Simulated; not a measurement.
Single-point calculation, with input and output: CH5Al

- system: CH5Al, SMILES [CH3][AlH2]
- method: RKS r2SCAN0-D4/def2-TZVPP

The geometry comes from this level: PBE0-D4/def2-TZVP.

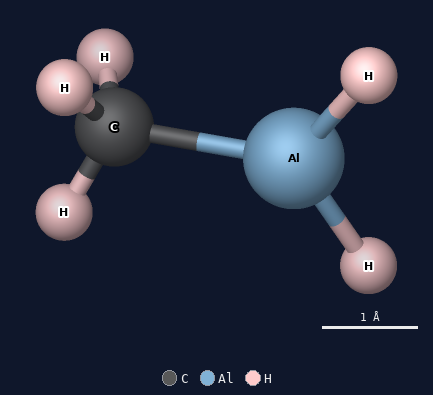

*The input geometry (ball-and-stick view, seen at a tilt). Sticks mark near contacts.*

Bond lengths as drawn: Al–C 1.95 Å, Al–H 1.59 Å and C–H 1.09 to 1.10 Å.

Input file:
```yaml
crystal:
  periodic: [false, false, false]
  atoms:
    - {symbol: C, position_ang: [-0.448469, -0.695645, -0.355495]}
    - {symbol: Al, position_ang: [0.562909, 0.778282, 0.424709]}
    - {symbol: H, position_ang: [-1.063053, -1.219627, 0.380849]}
    - {symbol: H, position_ang: [-1.134388, -0.306439, -1.118223]}
    - {symbol: H, position_ang: [0.193360, -1.425483, -0.855577]}
    - {symbol: H, position_ang: [0.016015, 1.549337, 1.703444]}
    - {symbol: H, position_ang: [1.934826, 1.251575, -0.225407]}
basis:
  gaussian: {orbitals: def2-TZVPP}
hamiltonian: {xc: {name: r2SCAN0}, dispersion: d4}
output: {orbitals: {seedname: orbitals}}
```

Hardware: 2 CPU threads, shared host.

What the program printed:
```
Functional definition: r2SCAN0
  name "r2SCAN0"
  cite "Bursch, Neugebauer, Ehlert & Grimme, J. Chem. Phys. 156, 134105 (2022) doi:10.1063/5.0086040"
  cite "Furness, Kaplan, Ning, Perdew & Sun, J. Phys. Chem. Lett. 11, 8208 (2020) doi:10.1021/acs.jpclett.0c02405"
  cite "Furness, Kaplan, Ning, Perdew & Sun, J. Phys. Chem. Lett. 11, 9248 (2020) doi:10.1021/acs.jpclett.0c03077"
  parent r2scan
  parameter a = 0.25
  parameter k0 = 0.174
  parameter k1 = 0.065
  parameter a1 = 4.9479
  exchange = (1 - a)*r2scan_x(k0 = k0, k1 = k1, a1 = a1) + a*exact_x
  correlation = r2scan_c
775 factors; their error is unknown
mean field evaluation 1: about -7708.7075 eV, gradient 4.8e1 eV
mean field evaluation 2: about -7707.4860 eV, gradient 4.9e1 eV
mean field evaluation 4: about -7713.9495 eV, gradient 3.8e-1 eV
mean field evaluation 8: about -7713.9552 eV, gradient 8.4e-3 eV
mean field -7713.95522511 eV, -283.4826258161 hartree, gradient 2.4e-5 eV, S^2 0.000000; 0 other end points of the search recorded, 0 dependent functions left out
reference -7713.95523517 eV, -283.4826261858 hartree; 12, 12 occupied and 131, 131 virtual orbitals, 775 factors
Total energy: -7713.97670053 eV, -283.4834150233 hartree
```

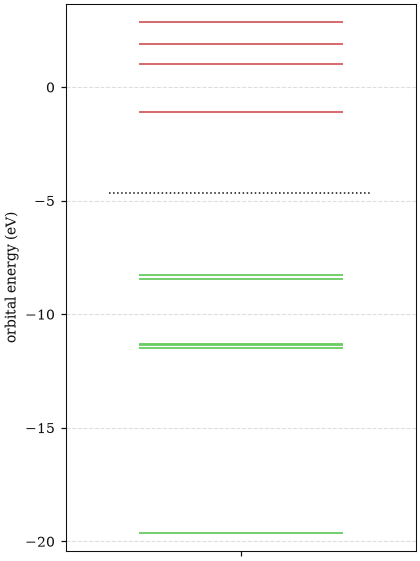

*Orbital energies near the frontier; the dotted line parts filled from empty levels, and levels within 0.02 eV of each other stand side by side.*

Highest filled −8.27 eV, lowest empty −1.07 eV, 7.20 eV apart.

Results in brief:

```tsv
quantity	value
outcome	converged
total energy	−7713.9767 eV
mean-field energy	−7713.9552 eV
dispersion energy	−0.0215 eV
SCF solution under orbital rotations	stable
HOMO	−8.27 eV
LUMO	−1.07 eV
wall time	2 s (CPU time 3.5 s)
peak memory	0.23 GiB
```
